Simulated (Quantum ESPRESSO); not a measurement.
## Run report: Li3Ti2, projected density-of-states run (part 1 of 2)

System: Li3Ti2 (P-3m1, 5 atoms in the cell).
Method: Kohn-Sham DFT of a periodic cell, PBE, GBRV 1.5 PBEsol, no spin polarisation (Quantum ESPRESSO 7.5).

The structure was made by swapping elements on the sites of another compound; it need not be a known phase.

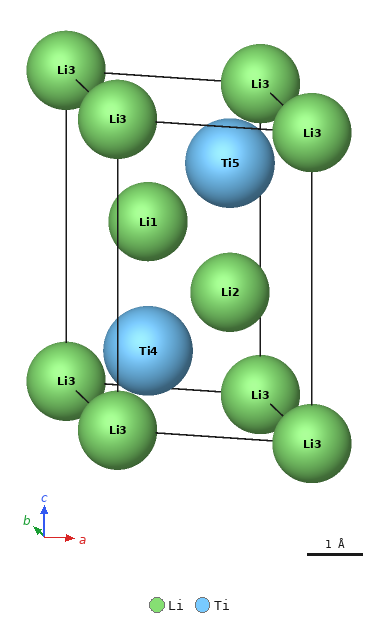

*The input geometry (spheres-only view of the cell of the calculation, seen slightly off an axis; atoms are numbered from 1 in the order of the input). An atom can appear more than once, as a periodic image.*

### Input file
```
&CONTROL
  calculation = 'scf'
  prefix = 'pwscf'
  outdir = './tmp'
  pseudo_dir = './pseudo'
  tprnfor = .true.
  tstress = .true.
  disk_io = 'low'
/
&SYSTEM
  ibrav = 0
  nat = 5
  ntyp = 2
  ecutwfc = 45
  ecutrho = 360
  nbnd = 24
  input_dft = 'pbe'
  occupations = 'smearing'
  smearing = 'mv'
  degauss = 0.00999582
/
&ELECTRONS
  conv_thr = 1d-09
  electron_maxstep = 120
  mixing_beta = 0.5
/
ATOMIC_SPECIES
Li     6.9400 li_pbesol_v1.4.uspp.F.UPF
Ti    47.8670 ti_pbesol_v1.4.uspp.F.UPF
CELL_PARAMETERS angstrom
   3.7293353200    0.0000000000    0.0000000000
  -1.8646676600    3.2296991300    0.0000000000
   0.0000000000    0.0000000000    5.9492608100
ATOMIC_POSITIONS angstrom
Li    -0.0000000186    2.1531327641    3.4522073165
Li     1.8646676786    1.0765663659    2.4970534935
Li     0.0000000000    0.0000000000    0.0000000000
Ti    -0.0000000186    2.1531327641    0.9806344476
Ti     1.8646676786    1.0765663659    4.9686263624
K_POINTS automatic
8 8 5 0 0 0
```

### File nscf.in
```
&CONTROL
  calculation = 'nscf'
  prefix = 'pwscf'
  outdir = './tmp'
  pseudo_dir = './pseudo'
  disk_io = 'low'
/
&SYSTEM
  ibrav = 0
  nat = 5
  ntyp = 2
  ecutwfc = 45
  ecutrho = 360
  nbnd = 24
  input_dft = 'pbe'
  occupations = 'tetrahedra_opt'
/
&ELECTRONS
  conv_thr = 1d-08
  electron_maxstep = 120
  mixing_beta = 0.5
/
ATOMIC_SPECIES
Li     6.9400 li_pbesol_v1.4.uspp.F.UPF
Ti    47.8670 ti_pbesol_v1.4.uspp.F.UPF
CELL_PARAMETERS angstrom
   3.7293353200    0.0000000000    0.0000000000
  -1.8646676600    3.2296991300    0.0000000000
   0.0000000000    0.0000000000    5.9492608100
ATOMIC_POSITIONS angstrom
Li    -0.0000000186    2.1531327641    3.4522073165
Li     1.8646676786    1.0765663659    2.4970534935
Li     0.0000000000    0.0000000000    0.0000000000
Ti    -0.0000000186    2.1531327641    0.9806344476
Ti     1.8646676786    1.0765663659    4.9686263624
K_POINTS automatic
12 12 8 0 0 0
```

### File projwfc.in
```
&PROJWFC
  prefix = 'pwscf'
  outdir = './tmp'
  filpdos = 'p'
  Emin = -7
  Emax = 18
  DeltaE = 0.05
/
```

Run as:
```bash
OMP_NUM_THREADS=1 pw.x -in pw.in > pw.out
OMP_NUM_THREADS=1 pw.x -in nscf.in > nscf.out
OMP_NUM_THREADS=1 projwfc.x -in projwfc.in > projwfc.out
```

### Log
```
This program is part of the open-source Quantum ESPRESSO suite
     for quantum simulation of materials; please cite
         "P. Giannozzi et al., J. Phys.:Condens. Matter 21 395502 (2009);
         "P. Giannozzi et al., J. Phys.:Condens. Matter 29 465901 (2017);
         "P. Giannozzi et al., J. Chem. Phys. 152 154105 (2020);
          URL
     in publications or presentations arising from this work. More details at

     IMPORTANT: XC functional enforced from input :
     Exchange-correlation= PBE
                           (   1   4   3   4   0   0   0)
     Any further DFT definition will be discarded
     Please, verify this is what you really want

     Message from routine setup:
     using ibrav=0 with symmetry is DISCOURAGED, use correct ibrav instead

     G-vector sticks info
     --------------------
     sticks:   dense  smooth     PW     G-vecs:    dense   smooth      PW
     Sum        1237     613    187                55795    19705    3213

     Using Slab Decomposition

     bravais-lattice index     =            0
     lattice parameter (alat)  =       7.0474  a.u.
     unit-cell volume          =     483.5631 (a.u.)^3
     number of atoms/cell      =            5
     number of atomic types    =            2
     number of electrons       =        33.00
     number of Kohn-Sham states=           24
     kinetic-energy cutoff     =      45.0000  Ry
     charge density cutoff     =     360.0000  Ry
     scf convergence threshold =      1.0E-09
     mixing beta               =       0.5000
     number of iterations used =            8  plain     mixing
     Exchange-correlation= PBE
                           (   1   4   3   4   0   0   0)

     celldm(1)=   7.047422  celldm(2)=   0.000000  celldm(3)=   0.000000
     celldm(4)=   0.000000  celldm(5)=   0.000000  celldm(6)=   0.000000

     crystal axes: (cart. coord. in units of alat)
               a(1) = (   1.000000   0.000000   0.000000 )
               a(2) = (  -0.500000   0.866025   0.000000 )
               a(3) = (   0.000000   0.000000   1.595260 )

     reciprocal axes: (cart. coord. in units 2 pi/alat)
               b(1) = (  1.000000  0.577350 -0.000000 )
               b(2) = (  0.000000  1.154701  0.000000 )
               b(3) = (  0.000000 -0.000000  0.626857 )

     PseudoPot. # 1 for Li read from file:
     li_pbesol_v1.4.uspp.F.UPF
     Pseudo is Ultrasoft, Zval =  3.0
     Generated by new atomic code, or converted to UPF format
     Using radial grid of  751 points,  5 beta functions with:
                l(1) =   0
                l(2) =   0
                l(3) =   0
                l(4) =   1
                l(5) =   1
     Q(r) pseudized with 10 coefficients,  rinner =    1.150   1.150   1.150

     PseudoPot. # 2 for Ti read from file:
     ti_pbesol_v1.4.uspp.F.UPF
     Pseudo is Ultrasoft + core correction, Zval = 12.0
     Generated by new atomic code, or converted to UPF format
     Using radial grid of  851 points,  6 beta functions with:
                l(1) =   0
                l(2) =   0
                l(3) =   1
                l(4) =   1
                l(5) =   2
                l(6) =   2
     Q(r) pseudized with  6 coefficients,  rinner =    1.000   1.000   1.000
                                                       1.000   1.000

     atomic species   valence    mass     pseudopotential
     Li                3.00     6.94000     Li( 1.00)
     Ti               12.00    47.86700     Ti( 1.00)

     12 Sym. Ops., with inversion, found

   Cartesian axes

     site n.     atom                  positions (alat units)
         1        Li     tau(   1) = (  -0.0000000   0.5773503   0.9256897  )
         2        Li     tau(   2) = (   0.5000000   0.2886751   0.6695707  )
         3        Li     tau(   3) = (   0.0000000   0.0000000   0.0000000  )
         4        Ti     tau(   4) = (  -0.0000000   0.5773503   0.2629515  )
         5        Ti     tau(   5) = (   0.5000000   0.2886751   1.3323088  )

     number of k points=    40  Marzari-Vanderbilt smearing, width (Ry)=  0.0100
                       cart. coord. in units 2pi/alat
        k(    1) = (   0.0000000   0.0000000   0.0000000), wk =   0.0062500
        k(    2) = (   0.0000000   0.0000000   0.1253714), wk =   0.0125000
        k(    3) = (   0.0000000   0.0000000   0.2507428), wk =   0.0125000
        k(    4) = (   0.0000000   0.1443376   0.0000000), wk =   0.0375000
        k(    5) = (   0.0000000   0.1443376   0.1253714), wk =   0.0375000
        k(    6) = (   0.0000000   0.1443376   0.2507428), wk =   0.0375000
        k(    7) = (   0.0000000   0.2886751   0.0000000), wk =   0.0375000
        k(    8) = (   0.0000000   0.2886751   0.1253714), wk =   0.0375000
        k(    9) = (   0.0000000   0.2886751   0.2507428), wk =   0.0375000
        k(   10) = (   0.0000000   0.4330127   0.0000000), wk =   0.0375000
        k(   11) = (   0.0000000   0.4330127   0.1253714), wk =   0.0375000
        k(   12) = (   0.0000000   0.4330127   0.2507428), wk =   0.0375000
        k(   13) = (   0.0000000  -0.5773503   0.0000000), wk =   0.0187500
        k(   14) = (   0.0000000  -0.5773503   0.1253714), wk =   0.0375000
        k(   15) = (   0.0000000  -0.5773503   0.2507428), wk =   0.0375000
        k(   16) = (   0.1250000   0.2165064   0.0000000), wk =   0.0375000
        k(   17) = (   0.1250000   0.2165064   0.1253714), wk =   0.0750000
        k(   18) = (   0.1250000   0.2165064   0.2507428), wk =   0.0750000
        k(   19) = (   0.1250000   0.3608439   0.0000000), wk =   0.0750000
        k(   20) = (   0.1250000   0.3608439   0.1253714), wk =   0.0750000
        k(   21) = (   0.1250000   0.3608439   0.2507428), wk =   0.0750000
        k(   22) = (   0.1250000   0.5051815   0.0000000), wk =   0.0750000
        k(   23) = (   0.1250000   0.5051815   0.1253714), wk =   0.0750000
        k(   24) = (   0.1250000   0.5051815   0.2507428), wk =   0.0750000
        k(   25) = (   0.2500000   0.4330127   0.0000000), wk =   0.0375000
        k(   26) = (   0.2500000   0.4330127   0.1253714), wk =   0.0750000
        k(   27) = (   0.2500000   0.4330127   0.2507428), wk =   0.0750000
        k(   28) = (   0.2500000   0.5773503   0.0000000), wk =   0.0375000
        k(   29) = (   0.2500000   0.5773503   0.1253714), wk =   0.0750000
        k(   30) = (   0.2500000   0.5773503   0.2507428), wk =   0.0750000
        k(   31) = (   0.0000000   0.1443376  -0.1253714), wk =   0.0375000
        k(   32) = (   0.0000000   0.1443376  -0.2507428), wk =   0.0375000
        k(   33) = (   0.0000000   0.2886751  -0.1253714), wk =   0.0375000
        k(   34) = (   0.0000000   0.2886751  -0.2507428), wk =   0.0375000
        k(   35) = (   0.0000000   0.4330127  -0.1253714), wk =   0.0375000
        k(   36) = (   0.0000000   0.4330127  -0.2507428), wk =   0.0375000
        k(   37) = (  -0.1250000   0.3608439  -0.1253714), wk =   0.0750000
        k(   38) = (  -0.1250000   0.3608439  -0.2507428), wk =   0.0750000
        k(   39) = (  -0.1250000   0.5051815  -0.1253714), wk =   0.0750000
        k(   40) = (  -0.1250000   0.5051815  -0.2507428), wk =   0.0750000

     Dense  grid:    55795 G-vectors     FFT dimensions: (  45,  45,  72)

     Smooth grid:    19705 G-vectors     FFT dimensions: (  32,  32,  50)

     Check: negative core charge=   -0.000011

     Initial potential from superposition of free atoms

     starting charge      29.6475, renormalised to      33.0000

     negative rho (up, down):  1.736E-03 0.000E+00
     Starting wfcs are   35 randomized atomic wfcs

     Self-consistent Calculation

     iteration #  1     ecut=    45.00 Ry     beta= 0.50
     Davidson diagonalization with overlap
     ethr =  1.00E-02,  avg # of iterations =  3.2

     negative rho (up, down):  2.967E-03 0.000E+00

     total energy              =    -279.78201074 Ry
     estimated scf accuracy    <       4.68807926 Ry

     iteration #  2     ecut=    45.00 Ry     beta= 0.50
     Davidson diagonalization with overlap
     ethr =  1.00E-02,  avg # of iterations =  3.3

     negative rho (up, down):  1.397E-03 0.000E+00

     total energy              =    -281.00443549 Ry
     estimated scf accuracy    <       5.97654633 Ry

     iteration #  3     ecut=    45.00 Ry     beta= 0.50
     Davidson diagonalization with overlap
     ethr =  1.00E-02,  avg # of iterations =  2.0

     negative rho (up, down):  1.029E-03 0.000E+00

     total energy              =    -281.53351967 Ry
     estimated scf accuracy    <       0.20445457 Ry

     iteration #  4     ecut=    45.00 Ry     beta= 0.50
     Davidson diagonalization with overlap
     ethr =  6.20E-04,  avg # of iterations =  5.3

     negative rho (up, down):  1.046E-03 0.000E+00

     total energy              =    -281.53163328 Ry
     estimated scf accuracy    <       1.12658985 Ry

     iteration #  5     ecut=    45.00 Ry     beta= 0.50
     Davidson diagonalization with overlap
     ethr =  6.20E-04,  avg # of iterations =  2.1

     negative rho (up, down):  9.656E-04 0.000E+00

     total energy              =    -281.65862848 Ry
     estimated scf accuracy    <       0.00813956 Ry

     iteration #  6     ecut=    45.00 Ry     beta= 0.50
     Davidson diagonalization with overlap
     ethr =  2.47E-05,  avg # of iterations =  7.0

     negative rho (up, down):  9.320E-04 0.000E+00

     total energy              =    -281.65692846 Ry
     estimated scf accuracy    <       0.01797409 Ry

     iteration #  7     ecut=    45.00 Ry     beta= 0.50
     Davidson diagonalization with overlap
     ethr =  2.47E-05,  avg # of iterations =  2.5

     negative rho (up, down):  9.286E-04 0.000E+00

     total energy              =    -281.66031490 Ry
     estimated scf accuracy    <       0.00183426 Ry

     iteration #  8     ecut=    45.00 Ry     beta= 0.50
     Davidson diagonalization with overlap
     ethr =  5.56E-06,  avg # of iterations =  2.2

     negative rho (up, down):  9.270E-04 0.000E+00

     total energy              =    -281.66026424 Ry
     estimated scf accuracy    <       0.00067444 Ry

     iteration #  9     ecut=    45.00 Ry     beta= 0.50
     Davidson diagonalization with overlap
     ethr =  2.04E-06,  avg # of iterations =  3.1

     negative rho (up, down):  9.271E-04 0.000E+00

     total energy              =    -281.66030968 Ry
     estimated scf accuracy    <       0.00005797 Ry

     iteration # 10     ecut=    45.00 Ry     beta= 0.50
     Davidson diagonalization with overlap
     ethr =  1.76E-07,  avg # of iterations =  3.1

     negative rho (up, down):  9.275E-04 0.000E+00

     total energy              =    -281.66031303 Ry
     estimated scf accuracy    <       0.00001353 Ry

     iteration # 11     ecut=    45.00 Ry     beta= 0.50
     Davidson diagonalization with overlap
     ethr =  4.10E-08,  avg # of iterations =  3.3

     negative rho (up, down):  9.276E-04 0.000E+00

     total energy              =    -281.66031538 Ry
     estimated scf accuracy    <       0.00000003 Ry

     iteration # 12     ecut=    45.00 Ry     beta= 0.50
     Davidson diagonalization with overlap
     ethr =  9.84E-11,  avg # of iterations =  7.5

     negative rho (up, down):  9.275E-04 0.000E+00

     total energy              =    -281.66031552 Ry
     estimated scf accuracy    <       0.00000034 Ry

     iteration # 13     ecut=    45.00 Ry     beta= 0.50
     Davidson diagonalization with overlap
     ethr =  9.84E-11,  avg # of iterations =  4.6

     negative rho (up, down):  9.276E-04 0.000E+00

     total energy              =    -281.66031557 Ry
     estimated scf accuracy    <       0.00000002 Ry

     iteration # 14     ecut=    45.00 Ry     beta= 0.50
     Davidson diagonalization with overlap
     ethr =  5.04E-11,  avg # of iterations =  1.7

     negative rho (up, down):  9.276E-04 0.000E+00

     total energy              =    -281.66031557 Ry
     estimated scf accuracy    <          1.8E-09 Ry

     iteration # 15     ecut=    45.00 Ry     beta= 0.50
     Davidson diagonalization with overlap
     ethr =  5.48E-12,  avg # of iterations =  4.4

     negative rho (up, down):  9.276E-04 0.000E+00

     total energy              =    -281.66031557 Ry
     estimated scf accuracy    <          1.7E-09 Ry

     iteration # 16     ecut=    45.00 Ry     beta= 0.50
     Davidson diagonalization with overlap
     ethr =  5.08E-12,  avg # of iterations =  2.0

     negative rho (up, down):  9.276E-04 0.000E+00

     End of self-consistent calculation

          k = 0.0000 0.0000 0.0000 (  2455 PWs)   bands (ev):

   -48.6290 -48.5668 -38.2995 -38.1622 -37.2152 -25.0564 -25.0064 -25.0064
   -24.9075 -24.9075 -24.8582   3.0051   5.2165   6.8802   7.3972   7.3972
     8.0464   8.0464   8.7191   9.1039   9.1039  10.0757  10.1426  10.1426

          k = 0.0000 0.0000 0.1254 (  2478 PWs)   bands (ev):

   -48.6288 -48.5669 -38.2995 -38.1622 -37.2152 -25.0569 -25.0063 -25.0063
   -24.9077 -24.9077 -24.8576   3.1393   4.9119   6.6825   7.3569   7.3569
     8.0293   8.0293   9.1035   9.2108   9.2108  10.1340  10.1340  10.4112

          k = 0.0000 0.0000 0.2507 (  2466 PWs)   bands (ev):

   -48.6286 -48.5671 -38.2996 -38.1622 -37.2152 -25.0576 -25.0062 -25.0062
   -24.9078 -24.9078 -24.8567   3.5016   4.2923   6.5133   7.3022   7.3022
     7.9879   7.9879   9.4086   9.4489   9.4489  10.0504  10.0504  11.3261

          k = 0.0000 0.1443 0.0000 (  2463 PWs)   bands (ev):

   -48.6262 -48.5683 -38.2948 -38.1667 -37.2160 -25.0580 -25.0196 -25.0118
   -24.9056 -24.9056 -24.8556   3.1982   5.4346   6.9262   7.3503   7.5162
     7.8816   8.0920   8.7205   8.9958   9.0654   9.5210  10.1879  10.7890

          k = 0.0000 0.1443 0.1254 (  2481 PWs)   bands (ev):

   -48.6261 -48.5684 -38.2948 -38.1667 -37.2160 -25.0583 -25.0194 -25.0116
   -24.9058 -24.9057 -24.8552   3.3347   5.0977   6.7342   7.3109   7.4935
     8.0106   8.0146   8.8987   9.1559   9.2202   9.6597  10.1833  10.9403

          k = 0.0000 0.1443 0.2507 (  2477 PWs)   bands (ev):

   -48.6259 -48.5686 -38.2948 -38.1667 -37.2160 -25.0588 -25.0191 -25.0115
   -24.9061 -24.9059 -24.8545   3.7011   4.4497   6.5923   7.2617   7.4280
     8.0006   8.0086   9.1608   9.3967   9.4473   9.7519  10.0352  11.6042

          k = 0.0000 0.2887 0.0000 (  2465 PWs)   bands (ev):

   -48.6189 -48.5728 -38.2817 -38.1793 -37.2178 -25.0636 -25.0467 -25.0237
   -24.9017 -24.8997 -24.8536   3.7503   6.0120   6.9083   7.3320   7.6143
     7.6894   8.2980   8.3160   9.0450   9.1700   9.2675  10.2061  11.1828

          k = 0.0000 0.2887 0.1254 (  2477 PWs)   bands (ev):

   -48.6188 -48.5729 -38.2817 -38.1794 -37.2178 -25.0636 -25.0464 -25.0236
   -24.9018 -24.8999 -24.8535   3.9067   5.5259   6.8075   7.2787   7.7510
     7.9269   8.1017   8.3368   9.1507   9.3248   9.4686  10.1913  11.1741

          k = 0.0000 0.2887 0.2507 (  2478 PWs)   bands (ev):

   -48.6186 -48.5730 -38.2817 -38.1794 -37.2178 -25.0637 -25.0459 -25.0233
   -24.9021 -24.9005 -24.8531   4.2836   4.8296   6.7690   7.2048   7.7182
     8.0447   8.0974   8.5237   9.2209   9.5086   9.5715   9.9369  11.4522

          k = 0.0000 0.4330 0.0000 (  2457 PWs)   bands (ev):

   -48.6094 -48.5794 -38.2639 -38.1966 -37.2196 -25.0725 -25.0686 -25.0347
   -24.8987 -24.8885 -24.8585   4.5667   6.3516   6.7363   7.3881   7.5598
     7.6334   8.2343   8.8640   9.1064   9.1996   9.5186  10.1091  10.7580

          k = 0.0000 0.4330 0.1254 (  2462 PWs)   bands (ev):

   -48.6094 -48.5794 -38.2639 -38.1966 -37.2196 -25.0720 -25.0685 -25.0346
   -24.8989 -24.8888 -24.8587   4.7760   5.7275   6.8334   7.3507   7.7148
     7.7213   8.3349   8.6057   9.0458   9.4554   9.5134  10.1890  10.6666

          k = 0.0000 0.4330 0.2507 (  2466 PWs)   bands (ev):

   -48.6093 -48.5795 -38.2640 -38.1966 -37.2196 -25.0717 -25.0679 -25.0343
   -24.8992 -24.8895 -24.8587   5.0605   5.2782   6.8567   7.1689   7.8422
     8.0267   8.2642   8.3939   8.9811   9.4828   9.5390   9.9874  10.7414

          k = 0.0000-0.5774 0.0000 (  2462 PWs)   bands (ev):

   -48.6038 -48.5838 -38.2530 -38.2073 -37.2204 -25.0783 -25.0754 -25.0391
   -24.8977 -24.8783 -24.8663   5.2911   5.7930   6.8620   7.3943   7.5791
     7.6402   8.4674   9.1808   9.3712   9.4517   9.4882  10.2392  10.2572

          k = 0.0000-0.5774 0.1254 (  2448 PWs)   bands (ev):

   -48.6038 -48.5838 -38.2530 -38.2073 -37.2204 -25.0778 -25.0752 -25.0389
   -24.8979 -24.8788 -24.8664   5.2124   5.9156   6.8221   7.2334   7.6513
     7.7810   8.3936   9.0313   9.1361   9.4395   9.4540  10.1397  10.2081

          k = 0.0000-0.5774 0.2507 (  2456 PWs)   bands (ev):

   -48.6037 -48.5839 -38.2530 -38.2073 -37.2204 -25.0771 -25.0748 -25.0386
   -24.8982 -24.8796 -24.8666   5.1126   6.2032   6.6108   7.0066   7.8212
     8.0256   8.3556   8.6691   8.8632   9.4012   9.4577  10.1005  10.3015

          k = 0.1250 0.2165 0.0000 (  2473 PWs)   bands (ev):

   -48.6212 -48.5713 -38.2858 -38.1753 -37.2173 -25.0615 -25.0386 -25.0211
   -24.9041 -24.9004 -24.8536   3.5723   5.8421   6.9579   7.3164   7.5184
     7.9248   8.0202   8.5869   8.9169   9.0362   9.3827  10.2494  11.1245

          k = 0.1250 0.2165 0.1254 (  2473 PWs)   bands (ev):

   -48.6211 -48.5714 -38.2858 -38.1753 -37.2173 -25.0617 -25.0383 -25.0210
   -24.9042 -24.9007 -24.8533   3.7004   5.4555   6.8273   7.2547   7.6187
     7.9373   8.1105   8.7071   9.0070   9.1892   9.4454  10.1478  11.2291

          k = 0.1250 0.2165 0.2507 (  2490 PWs)   bands (ev):

   -48.6209 -48.5716 -38.2859 -38.1754 -37.2173 -25.0619 -25.0379 -25.0208
   -24.9044 -24.9012 -24.8528   4.0622   4.7650   6.7319   7.2120   7.6066
     7.9677   8.1112   8.8748   9.2423   9.3737   9.5845   9.9217  11.6181

          k = 0.1250 0.3608 0.0000 (  2463 PWs)   bands (ev):
```

Cost: the Quantum ESPRESSO run behind this (5 atoms in its input) needed 88 s of wall time on one thread of AMD EPYC 9R45 (Zen 5). The host was shared, so the time is rough.
